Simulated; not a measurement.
## The vacancy V_Cl in NaCl (Fm-3m) at charge +1

How does the lattice of NaCl (Fm-3m) respond to V_Cl at charge +1, and which states lie at the filling edge? The model is a cell of 54 host atoms with 1 Cl taken out.

Calculated with an electronic-structure code; plane-wave PAW DFT, PBEsol; relaxation and single points of a defect supercell at fixed charge in a uniform background.

## 1. The structure

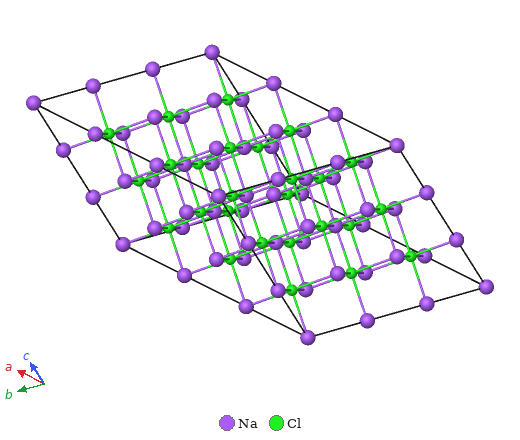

The cell as given, from a free direction (sodium purple, chlorine green). Bonds to atoms that aren't drawn are left out. Some periodic images of atoms are drawn too.

The cell holds 53 atoms: 27 Na and 26 Cl. Cell: a = 11.883 Å, b = 11.883 Å, c = 11.883 Å, α = 60.0°, β = 60.0°, γ = 60.0°. It derives from NaCl (space group Fm-3m). Nearest the centre at fractional (0.500, 0.500, 0.500): Na46 at 2.80 Å, Na50 at 2.80 Å, Na34 at 2.80 Å, Na28 at 2.80 Å, Na44 at 2.80 Å, Na32 at 2.80 Å, Cl10 at 3.96 Å, Cl22 at 3.96 Å. The cell carries charge +1.

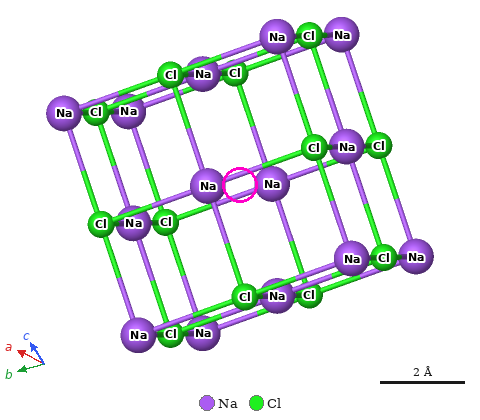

The atoms within 5 Å of the centre. A ring marks the centre wherever it is empty.

Screening for the image-charge correction: ε∞ = 2.56, ε0 = 6.02, from a response run on this crystal (DFPT, PBEsol) at that run's own cell.

The cell's shortest repeat is 11.9 Å.

## 2. Relaxation, PBEsol

Each atom starts 0.05 Å or so off its site in a random direction: a symmetric start keeps its symmetry, and would miss off-centre moves and Jahn–Teller distortions. Forces are taken at one point at (¼, ¼, ¼). The cell holds 1 electron fewer than the neutral one, with a uniform background that keeps it neutral on the whole.

Contents of qp1.relax/input.yaml:

```yaml
crystal:
  lattice:
    - [0.0, 8.4028819, 8.4028819]
    - [8.4028819, 0.0, 8.4028819]
    - [8.4028819, 8.4028819, 0.0]
  atoms:
    - { symbol: Na, position: [0.0, 0.0, 0.0] }
    - { symbol: Cl, position: [0.16666667, 0.16666667, 0.16666667] }
    - { symbol: Na, position: [0.0, 0.0, 0.33333333] }
    - { symbol: Cl, position: [0.16666667, 0.16666667, 0.5] }
    - { symbol: Na, position: [0.0, 0.0, 0.66666667] }
    - { symbol: Cl, position: [0.16666667, 0.16666667, 0.83333333] }
    - { symbol: Na, position: [0.0, 0.33333333, 0.0] }
    - { symbol: Cl, position: [0.16666667, 0.5, 0.16666667] }
    - { symbol: Na, position: [0.0, 0.33333333, 0.33333333] }
    - { symbol: Cl, position: [0.16666667, 0.5, 0.5] }
    - { symbol: Na, position: [0.0, 0.33333333, 0.66666667] }
    - { symbol: Cl, position: [0.16666667, 0.5, 0.83333333] }
    - { symbol: Na, position: [0.0, 0.66666667, 0.0] }
    - { symbol: Cl, position: [0.16666667, 0.83333333, 0.16666667] }
    - { symbol: Na, position: [0.0, 0.66666667, 0.33333333] }
    - { symbol: Cl, position: [0.16666667, 0.83333333, 0.5] }
    - { symbol: Na, position: [0.0, 0.66666667, 0.66666667] }
    - { symbol: Cl, position: [0.16666667, 0.83333333, 0.83333333] }
    - { symbol: Na, position: [0.33333333, 0.0, 0.0] }
    - { symbol: Cl, position: [0.5, 0.16666667, 0.16666667] }
    - { symbol: Na, position: [0.33333333, 0.0, 0.33333333] }
    - { symbol: Cl, position: [0.5, 0.16666667, 0.5] }
    - { symbol: Na, position: [0.33333333, 0.0, 0.66666667] }
    - { symbol: Cl, position: [0.5, 0.16666667, 0.83333333] }
    - { symbol: Na, position: [0.33333333, 0.33333333, 0.0] }
    - { symbol: Cl, position: [0.5, 0.5, 0.16666667] }
    - { symbol: Na, position: [0.33333333, 0.33333333, 0.33333333] }
    - { symbol: Na, position: [0.33333333, 0.33333333, 0.66666667] }
    - { symbol: Cl, position: [0.5, 0.5, 0.83333333] }
    - { symbol: Na, position: [0.33333333, 0.66666667, 0.0] }
    - { symbol: Cl, position: [0.5, 0.83333333, 0.16666667] }
    - { symbol: Na, position: [0.33333333, 0.66666667, 0.33333333] }
    - { symbol: Cl, position: [0.5, 0.83333333, 0.5] }
    - { symbol: Na, position: [0.33333333, 0.66666667, 0.66666667] }
    - { symbol: Cl, position: [0.5, 0.83333333, 0.83333333] }
    - { symbol: Na, position: [0.66666667, 0.0, 0.0] }
    - { symbol: Cl, position: [0.83333333, 0.16666667, 0.16666667] }
    - { symbol: Na, position: [0.66666667, 0.0, 0.33333333] }
    - { symbol: Cl, position: [0.83333333, 0.16666667, 0.5] }
    - { symbol: Na, position: [0.66666667, 0.0, 0.66666667] }
    - { symbol: Cl, position: [0.83333333, 0.16666667, 0.83333333] }
    - { symbol: Na, position: [0.66666667, 0.33333333, 0.0] }
    - { symbol: Cl, position: [0.83333333, 0.5, 0.16666667] }
    - { symbol: Na, position: [0.66666667, 0.33333333, 0.33333333] }
    - { symbol: Cl, position: [0.83333333, 0.5, 0.5] }
    - { symbol: Na, position: [0.66666667, 0.33333333, 0.66666667] }
    - { symbol: Cl, position: [0.83333333, 0.5, 0.83333333] }
    - { symbol: Na, position: [0.66666667, 0.66666667, 0.0] }
    - { symbol: Cl, position: [0.83333333, 0.83333333, 0.16666667] }
    - { symbol: Na, position: [0.66666667, 0.66666667, 0.33333333] }
    - { symbol: Cl, position: [0.83333333, 0.83333333, 0.5] }
    - { symbol: Na, position: [0.66666667, 0.66666667, 0.66666667] }
    - { symbol: Cl, position: [0.83333333, 0.83333333, 0.83333333] }
  host:
    repeats: [3, 3, 3]
    atoms:
      - { symbol: Na, position: [0.0, 0.0, 0.0] }
      - { symbol: Cl, position: [0.5, 0.5, 0.5] }
total_charge: 1
basis:
  ecutwfc: 420
  xc_grid: 2
hamiltonian:
  xc: pbesol
  pseudopotentials: { kind: paw, paw: { folder: soft_1 }, xc_functional: pbe }
kpoints:
  mp_grid: { grid: [1, 1, 1], shift: [0.25, 0.25, 0.25] }
scf:
  occupations: { method: fixed }
  max_iter: 60
output:
  forces: true
  charged_corrections:
    epsilon: 2.56
    static_epsilon: 6.02
    defect_position: [0.5, 0.5, 0.5]
relax:
  f_tol: 0.02
  max_steps: 80
  random_displacement: { amplitude: 0.05, seed: 9849 }
checkpoint:
  write: "../qp1.relax.run"
  compress: false
  write_wavefunctions: true
  write_every: 100000
```

Run with:

```console
$ dft run input.yaml --threads 4 --pin off --max-ram 7536MiB --backend cpu --events-out ev --progress --plain --runs-dir out
```

Numbers of over 12 decimals in the logs are rounded to 6 here.

Log:

```text
[... repeated set-up lines and file paths are left out, and long positions are rounded to six places ...]
Engine: dft, x86_64-unknown-linux-gnu
Pseudopotentials: kind: paw
Pseudopotential: Na, paw, valence charge 9, recommended cutoff 420 eV (normal), soft_1/Na.paw
Pseudopotential: Cl, paw, valence charge 7, recommended cutoff 420 eV (normal), soft_1/Cl.paw
Functional definition: PBEsol
  exchange = pbesol_x
  correlation = pbesol_c
Crystal: 53 atoms, lattice volume = 1186.628 Å³
Basis set: ecut = 420 eV, 23289 PW (Γ), exchange–correlation on 160×160×160 points (8 copies of the dense FFT grid, shifted against one another)
Bands: 265, of which v1, the nominal top of the filled ones, is band 212 counted from 1 (211 counted from 0)
Symmetry: 1 space group operations
k-points: 1
Non-local potential: Na, projectors of the file, l = 0: 3, l = 1: 2, l = 2: 1
Non-local potential: Cl, projectors of the file, l = 0: 2, l = 1: 2, l = 2: 1
PAW form: soft (Blöchl's): semilocal exchange-correlation on the pseudo side does not see the compensation charge
PAW frozen core: Na, regenerated for the run's functional, and the local potential with it (the file was generated under x = pbe(κ = 0.804, μ = 0.219515), c = pbe(β = 0.066725))
PAW frozen core: Cl, regenerated for the run's functional, and the local potential with it (the file was generated under x = pbe(κ = 0.804, μ = 0.219515), c = pbe(β = 0.066725))
PAW one-centre angular grid: Na, 110 points (default); XC on 64 Gauss nodes
PAW one-centre angular grid: Cl, 110 points (default); XC on 64 Gauss nodes
Initial density: superposition of atomic densities (chi_scale 0.1, normalization cell, long waves kept (reshape's long-wave potential 0.26 eV rms))
Initial wavefunctions: pseudopotential atomic-orbital guess
Functional: x = pbesol(κ = 0.804, μ = 0.123457), c = pbesol(β = 0.046)
SCF iter   1: F=—  HF=-67555.735437 eV  |F-HF|=—  |Δ(HF+E_count)|=         —  Δρ=7.71e-2  dr2=5.80e1  ethr=3.10e-3  ⟨swp⟩=5.0  Hψ=725  notcnv=0  defer=51
preconditioner: auto → Resta (q_TF=auto, 2.298 Å⁻¹)  ε∞=2.9  [insulator: Δε(μ)=2.427 eV  Ē_g=11.247 eV  n_scr=258 (ndim 8)  ℏωp=15.5 eV  f_vac=0.003  ε∞_Penn≈2.9]
SCF iter   2: F=—  HF=-67530.685259 eV  |F-HF|=—  |Δ(HF+E_count)|=    2.51e1  Δρ=2.45e-2  dr2=8.78e0  ethr=3.10e-3  ⟨swp⟩=3.0  Hψ=502  notcnv=0  defer=51
SCF iter   3: F=—  HF=-67527.139971 eV  |F-HF|=—  |Δ(HF+E_count)|=    3.55e0  Δρ=7.59e-3  dr2=9.82e-1  ethr=2.07e-3  ⟨swp⟩=2.0  Hψ=405  notcnv=0  defer=51
SCF iter   4: F=—  HF=-67526.887823 eV  |F-HF|=—  |Δ(HF+E_count)|=   2.52e-1  Δρ=1.10e-3  dr2=2.64e-2  ethr=2.32e-4  ⟨swp⟩=2.0  Hψ=297  notcnv=0  defer=51
SCF iter   5: F=—  HF=-67526.909099 eV  |F-HF|=—  |Δ(HF+E_count)|=   2.13e-2  Δρ=6.44e-4  dr2=4.07e-3  ethr=6.23e-6  ⟨swp⟩=4.0  Hψ=434  notcnv=0  defer=51
SCF iter   6: F=—  HF=-67526.911957 eV  |F-HF|=—  |Δ(HF+E_count)|=   2.86e-3  Δρ=1.14e-4  dr2=4.62e-4  ethr=9.59e-7  ⟨swp⟩=4.0  Hψ=472  notcnv=0  defer=51
SCF iter   7: F=—  HF=-67526.913242 eV  |F-HF|=—  |Δ(HF+E_count)|=   1.29e-3  Δρ=5.07e-5  dr2=5.00e-5  ethr=1.09e-7  ⟨swp⟩=4.0  Hψ=485  notcnv=0  defer=51
SCF iter   8: F=—  HF=-67526.913393 eV  |F-HF|=—  |Δ(HF+E_count)|=   1.50e-4  Δρ=1.60e-5  dr2=6.12e-6  ethr=2.36e-9  ⟨swp⟩=6.0  Hψ=949  notcnv=0
SCF iter   9: F=-67526.913412 eV  HF=-67526.913411 eV  |F-HF|=1.30e-6  |Δ(HF+E_count)|=   1.82e-5  Δρ=5.73e-6  dr2=3.05e-7  ethr=1.44e-9  ⟨swp⟩=3.0  Hψ=958  notcnv=0
SCF 1 converged in 9 iterations: F = -67526.913412 eV  dr2 = 3.05e-7
  greatest PAW one-centre occupation: 0.999 electrons in one spin orbital (limit 2), on the Na atom at site 49 (counted from 0), in its partial waves of l = 0
relax step   1: F+E_penalty+E_count = -67526.91341203 eV  Δ(F+E_penalty+E_count) = +0.000e0 eV  max|allowed force component| = 7.215e-1 eV/Å  Δτ_max = 0.0000 Å  (9 SCF iters, dr2 threshold 1.00e-5 eV, accepted)
[... the SCF cycles and remarks between the steps are left out from here to the last step ...]
relax step   2: F+E_penalty+E_count = -67527.62729318 eV  Δ(F+E_penalty+E_count) = -7.139e-1 eV  max|allowed force component| = 1.783e-1 eV/Å  Δτ_max = 0.1949 Å  (5 SCF iters, dr2 threshold 3.25e-5 eV, accepted)
relax step   3: F+E_penalty+E_count = -67527.71128495 eV  Δ(F+E_penalty+E_count) = -8.399e-2 eV  max|allowed force component| = 6.791e-3 eV/Å  Δτ_max = 0.0865 Å  (6 SCF iters, dr2 threshold 1.99e-6 eV, accepted)
iter 1 solved again at ethr=7.91e-11 eV; its pass at ethr=3.10e-3 eV (dr2=3.36e-7 eV) is discarded
SCF iter   1: F=—  HF=-67527.711058 eV  |F-HF|=—  |Δ(HF+E_count)|=         —  Δρ=3.94e-6  dr2=3.36e-7  ethr=7.91e-11  ⟨swp⟩=1.0  Hψ=695  notcnv=0  defer=51
SCF iter   2: F=—  HF=-67527.711285 eV  |F-HF|=—  |Δ(HF+E_count)|=   2.27e-4  Δρ=2.02e-6  dr2=1.42e-7  ethr=7.91e-11  ⟨swp⟩=2.0  Hψ=429  notcnv=0  defer=51
SCF iter   3: F=-67527.711285 eV  HF=-67527.711285 eV  |F-HF|=7.80e-8  |Δ(HF+E_count)|=   4.32e-7  Δρ=1.07e-6  dr2=3.34e-8  ethr=2.36e-11  ⟨swp⟩=5.0  Hψ=786  notcnv=0
SCF 4 converged in 3 iterations: F = -67527.711285 eV  dr2 = 3.34e-8
relax step   4: F+E_penalty+E_count = -67527.71128509 eV  Δ(F+E_penalty+E_count) = -1.439e-7 eV  max|allowed force component| = 6.565e-3 eV/Å  Δτ_max = 0.0000 Å  (3 SCF iters, accepted)
NSCF: frozen V_eff on 1 k-points
the search or the solves at the SCF's close seem to have found levels that the self-consistency loop had missed (the run counts 2). By its estimate they hold under 1e-12 electrons; where the run keeps them, the occupations were computed again with them
SCF converged after 3 iterations
Free energy (F): -67527.711285 eV
Harris-Foulkes:  -67527.711285 eV  (|F-HF|=7.80e-8)
Internal energy: -67527.711285 eV  (E = F + TS)
E sigma→0 (E₀):  -67527.711285 eV
Fermi energy:    1.004727 eV
--- Per-component energies (eV) ---
  E_band       = -6301.693972
  E_kinetic    = 7042.828059
  E_local      = -45699.419421  (includes V_loc(G=0)·N_el)
  E_nonlocal   = 8347.642174
  E_hartree    = 15515.575026
  E_xc         = -3761.001640
  E_vxc        = -4304.126521  (∫ρ·V_xc dr)
  E_paw        = -24337.770166  (= ΣΔE_a)
  E_vpaw       = -2719.778751  (= ΣTr[D̂ρ^β])
  E_aug_tail   = 0.003425  (compensation charges beyond the density's cutoff)
  E_ewald      = -24639.084711
  E_core_change = 3.515970  (= ΣΔE_core)
  E_smearing   = -0.000000  (= −TS)
  E_closure    = 0.000000  (closes the sum)
  E_deformation_potential = 10.025629  (in the stress; not in F)
  Σ components = -67527.711285   (vs F -67527.711285, Δ=0.00e0)
--- Forces (eV/Å), atoms counted from 1 ---
  atom   1  Na    -0.00233075     0.00154816     0.00170164
  atom   2  Cl     0.00167138     0.00062391     0.00158113
  [... 9 atoms left out ...]
  atom  12  Cl    -0.00060630     0.00000494     0.00098494
  [... 3 atoms left out ...]
  atom  16  Cl     0.00098250     0.00118688    -0.00186563
  [... 11 atoms left out ...]
  atom  28  Na    -0.00174774    -0.00256192     0.00462645
  atom  29  Cl    -0.00179543    -0.00230874     0.00047802
  [... 1 atom left out ...]
  atom  31  Cl     0.00044028    -0.00335174    -0.00163944
  atom  32  Na     0.00084408     0.00652057    -0.00092604
  [... 1 atom left out ...]
  atom  34  Na    -0.00543822     0.00122052    -0.00121759
  [... 9 atoms left out ...]
  atom  44  Na     0.00390095     0.00311906    -0.00081327
  [... 1 atom left out ...]
  atom  46  Na     0.00154508    -0.00654492    -0.00018719
  [... 3 atoms left out ...]
  atom  50  Na     0.00217778     0.00254835    -0.00656513
  [... 3 atoms left out ...]
  max |Σ_I F_I| component: 8.80e-6 eV/Å
--- Charged-cell corrections in eV (Makov–Payne, q = +1.000 e, ε = 6.020) ---
  F (periodic)     = -67527.711285  (uncorrected; the corrections below are reported, never added to it)
  E_corr1          = +0.326282  (monopole, q²α_M/2εL)
  F Makov-Payne    = -67527.385003  (F + E_corr1; no measured alignment; for a localised charge, not one spread in a band: unchecked)
  no potential alignment in this run, which stands beside a crystal: run the host's input off dft write-host-input, and read the two finished runs by dft place-levels (neither reads a slab, a wire or a sheet, whose cell leaves a vacuum)
--- Band table (eV) ---
  k-point 0: bands = ["-47.7177", "-47.7176", "-47.7170", "-47.7169", [... 257 left out ...] "10.8304", "10.8314", "10.8781", "10.8917"]
--- Relaxed structure (4 steps of the walk, 4 accepted, 0 SCFs on fresh bases) ---
  F+E_penalty+E_count = -67527.71128509 eV   max|allowed force component| = 6.565e-3 eV/Å
  atoms:
    - { symbol: Na, position: [1.3030702442475323e-5, 0.000201, -0.000265] }
    - { symbol: Cl, position: [0.166753, 0.166281, 0.166073] }
    [... 9 atoms left out ...]
    - { symbol: Cl, position: [0.172913, 0.500012, 0.827223] }
    [... 3 atoms left out ...]
    - { symbol: Cl, position: [0.173049, 0.827438, 0.499554] }
    [... 11 atoms left out ...]
    - { symbol: Na, position: [0.319592, 0.319459, 0.680651] }
    - { symbol: Cl, position: [0.500257, 0.499947, 0.826991] }
    [... 1 atom left out ...]
    - { symbol: Cl, position: [0.500503, 0.827211, 0.172248] }
    - { symbol: Na, position: [0.319690, 0.680803, 0.318812] }
    [... 1 atom left out ...]
    - { symbol: Na, position: [0.319671, 0.680787, 0.680250] }
    [... 9 atoms left out ...]
    - { symbol: Na, position: [0.680664, 0.319658, 0.318955] }
    [... 1 atom left out ...]
    - { symbol: Na, position: [0.681005, 0.319350, 0.680247] }
    [... 3 atoms left out ...]
    - { symbol: Na, position: [0.681066, 0.680645, 0.318788] }
    [... 3 atoms left out ...]
```

The job ended after 56 s (4 threads of Intel Xeon Platinum 8259CL at 2.50GHz (Skylake/Cascade Lake), shared host; peak memory 2 GiB).

The steps of the relaxation:

```csv
step,energy less that of the first step (eV),largest force component (eV/Å)
1,0.0000,0.7215
2,-0.7139,0.1783
3,-0.7979,0.0068
4,-0.7979,0.0066
```

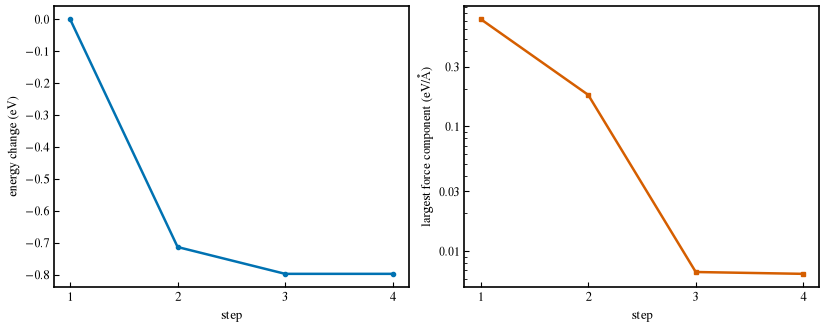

Energy and largest force along the relaxation.

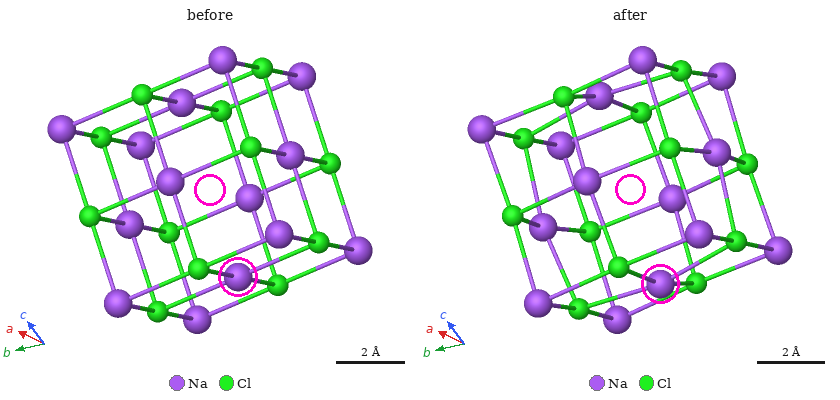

Before and after: the atoms that start within 5 Å of the centre. Na32, which moves most, is ringed if it is among them. A ring with no atom in it marks the empty centre.

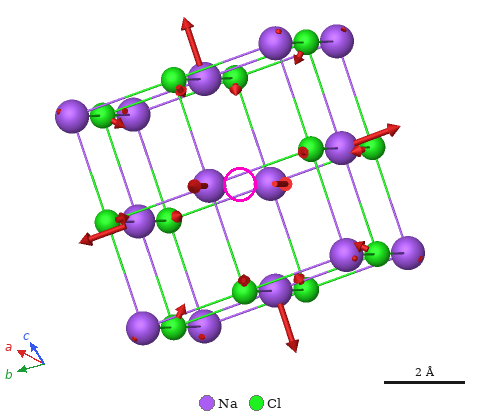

Displacements in the relaxation from the typed sites near the centre, exaggerated, the mean shift taken out; the longest in the cell stands for 0.24 Å. A ring marks the centre wherever it is empty.

The atoms that moved most (Å, from the sites as typed, ahead of the random displacement, the mean shift of all atoms taken out):

```csv
atom,dx,dy,dz,length
Na32,-0.001,-0.236,0.001,0.236
Na50,-0.002,-0.001,0.236,0.236
Na34,0.235,0.000,0.001,0.235
Na46,-0.001,0.235,0.000,0.235
Na28,0.003,0.003,-0.235,0.235
Na44,-0.233,-0.003,0.000,0.233
Cl22,0.055,0.002,0.051,0.075
Cl10,0.002,0.052,0.054,0.075
```

The largest force component ends at 0.0066 eV/Å, within the tolerance of 0.02 eV/Å. The energy fell by 0.80 eV, counted from the randomly displaced start.

Neighbours of the ideal centre at the end:

```csv
atom,distance (Å)
Na28,3.033
Na34,3.034
Na46,3.036
Na44,3.037
Na32,3.038
Na50,3.039
Cl10,3.885
Cl22,3.886
Cl29,3.887
Cl12,3.888
Cl16,3.888
Cl33,3.888
Cl39,3.890
Cl24,3.890
Cl45,3.891
Cl31,3.892
```

(Continued in part 2 of 2.)

[Logs are printed without paths, hosts, clocks, repeated set-up lines and the standing remarks that a program may print on its own settings, such as how far it seeks lower states.]

[Hosts, paths, dates, database ids (printed as entryN), source tags and the programs' standing remarks are cut or masked in the printed files.]

[A defect's name tells the site on which it was built; relaxed atoms can leave that site.]

[For some hosts the program warned that the k-mesh of the response run may be too coarse for force constants and the static dielectric constant; such warnings are not shown here.]
